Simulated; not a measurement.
# Fermi surface of a single layer of Nb$_{2}$CS$_{2}$ (space group of the slab cell P-3m1)

The calculation's input:

```yaml
crystal:
  lattice:
    - [3.26900128, 0.0, 0.0]
    - [-1.63450064, 2.83103815, 0.0]
    - [0.0, 0.0, 18.692302]
  atoms:
    - { symbol: Nb, position: [0.33333333, 0.66666667, 0.56447183] }
    - { symbol: Nb, position: [0.66666667, 0.33333333, 0.43552817] }
    - { symbol: C, position: [0.0, 0.0, 0.5] }
    - { symbol: S, position: [0.33333333, 0.66666667, 0.34773673] }
    - { symbol: S, position: [0.66666667, 0.33333333, 0.65226327] }
basis:
  ecutwfc: 420
kpoints:
  mp_grid: { grid: [24, 24, 1] }
hamiltonian:
  xc: pbe
scf:
  occupations: { method: gaussian, width: 0.05 }
output:
  forces: true
  eigenvalues: true
  eigenstates:
    nscf_kmesh: { grid: [48, 48, 1] }
    top_band: c12
    de_dk: true
    localisation: true
checkpoint:
  write: ck
  compress: false
  write_wavefunctions: false
  write_every: 100000
magnetization:
  noncollinear: true
  spin_orbit: true
```

Launched as:

```sh
dft run input.yaml --threads 2 --pin off --max-ram 5120MiB --backend cpu --events-out ev --progress --plain --runs-dir out
```

Computed with an electronic-structure code, DFT PBE, spin-orbit coupling, plane waves, PAW; levels and slopes on a dense k mesh at the converged density. Non-magnetic. With an inversion centre and no moment every band is doubly degenerate; a pair is shown and named once. The levels come from a k mesh of 48×48×1 points. The geometry was not relaxed.

Part 1: The sheets

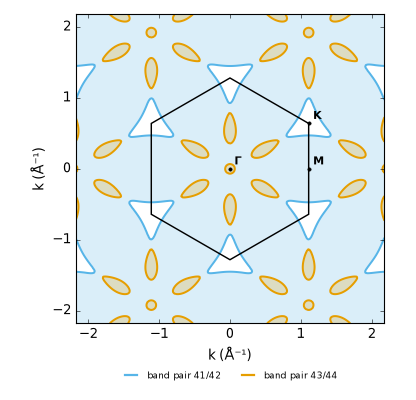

Fermi surface of this layer. Contours mark where each band crosses the level; filled states are shaded.

**Describe the Fermi surface sheet by sheet.**

Two doubly degenerate bands cross the Fermi level. One further band (pair 45/46) only grazes it, by no more than 7 meV, and is left out of the picture of the sheets.

Band pair 41/42: two hole pockets centred at K (each 3.9 % of the zone). Band pair 43/44: six electron pockets on the K–Γ line (each 1.3 % of the zone) and one electron pocket centred at Γ, no more than about three mesh steps wide (0.33 % of the zone).

**How large is the density of states at the Fermi level?**

The density of states at the Fermi level is 1.4 states/eV per primitive cell.

Part 2: Shifting the Fermi level

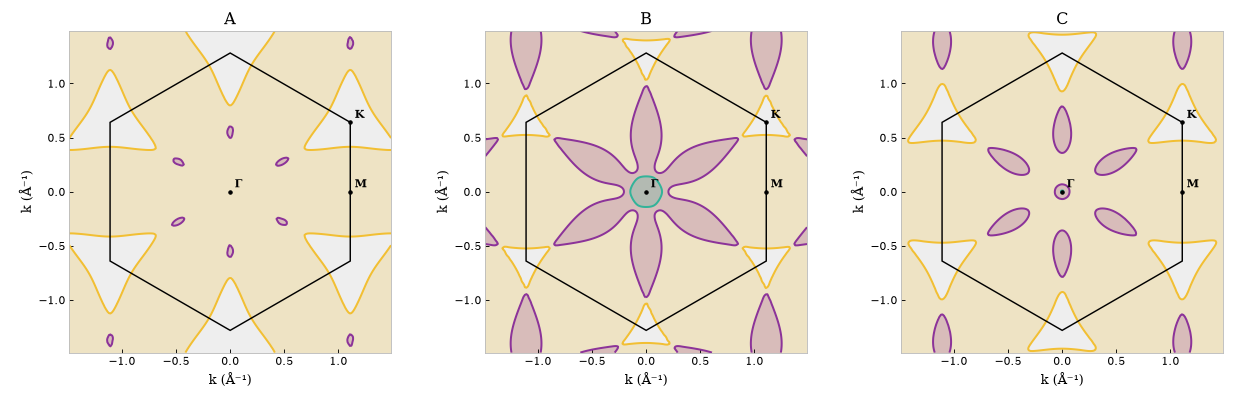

Constant-energy contours of this layer at the Fermi level, 0.25 eV below it and 0.25 eV above it, in shuffled order (rigid bands, one colour a band; states under the level are shaded).

**Order the panels by energy.**

A lies 0.25 eV below, C is the Fermi surface and B lies 0.25 eV above: electron regions grow and hole regions shrink with energy.

Part 3: Cuts and bands

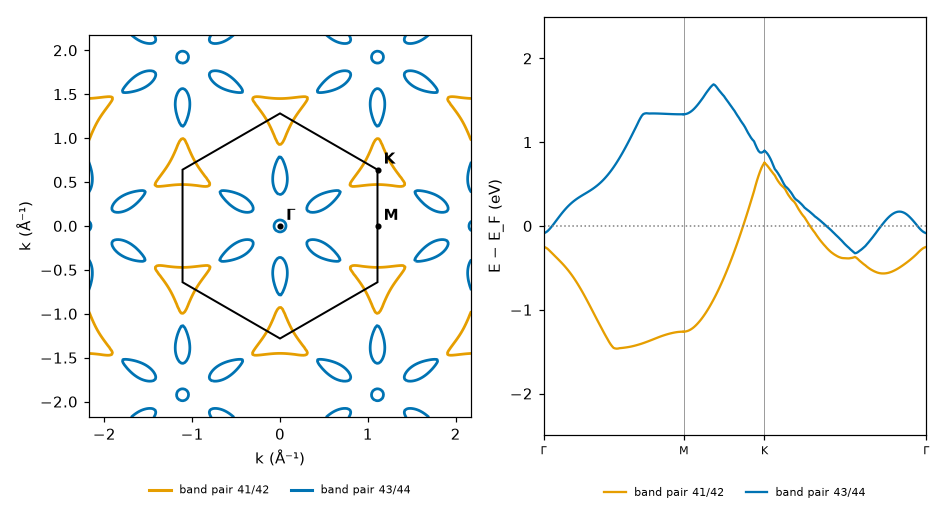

This layer: cut through the Fermi surface in the plane of the sheet, and the bands that cross the Fermi level.

**Give each band's level at the labelled points, in eV from the Fermi level.**

```csv
band,Γ,K,M
band pair 41/42,−0.25,+0.75,−1.26
band pair 43/44,−0.09,+0.90,+1.33
```

Negative values are filled states.

A band edge lies within 0.03 eV of the Fermi level, so pockets and density of states there aren't settled. Necks and pockets thinner than about two mesh steps aren't resolved, so separate pockets may in truth be joined.

The run (self-consistency and the dense mesh) took 7 min on 2 threads of Arm Neoverse V2, on a shared host, peak memory 1.9 GiB.
